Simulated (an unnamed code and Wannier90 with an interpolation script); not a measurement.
# Density of states of PbIF: LDA and G₀W₀

PbIF (space group P4/nmm, No. 129), with a = 4.237 Å and c = 8.800 Å. LDA levels and G₀W₀ quasiparticle levels, both computed with the unnamed code and interpolated to a dense mesh through Wannier functions; each level is drawn as a Gaussian (σ = 0.25 eV), and only the bands next to the gap are shown, the empty ones as far up as the interpolation can be trusted.

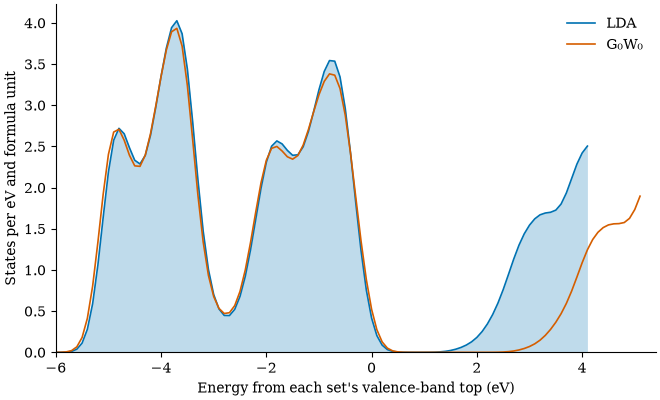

The quasiparticle correction widens the gap from 1.56 to 2.80 eV. The filled bands in the plot are 5.06 eV wide in LDA and 5.10 eV in G₀W₀. Spin–orbit coupling is left out. It splits the 6p states of Pb by over 1 eV, which narrows such gaps, often by several tenths of an eV. Basis and mesh are finite, so the G₀W₀ gap isn't fully converged. It also depends on the LDA levels that it starts from.

Wall times in the study that this comes from, which may hold more runs than are used here (LDA, PbIF, 6 atoms), on shared hosts:

| program | run | k-mesh | cutoff | empty bands | screening cutoff | frequencies | hardware | wall time |
| --- | --- | --- | --- | --- | --- | --- | --- | --- |
| unnamed code | G0W0 | 4×4×2 | 420 eV | 594 | 140 eV | contour deformation | 4 threads of Arm Neoverse V1 | 22 min |

Each time is that of one step. Some steps read the files of earlier runs, which need not all be listed here.
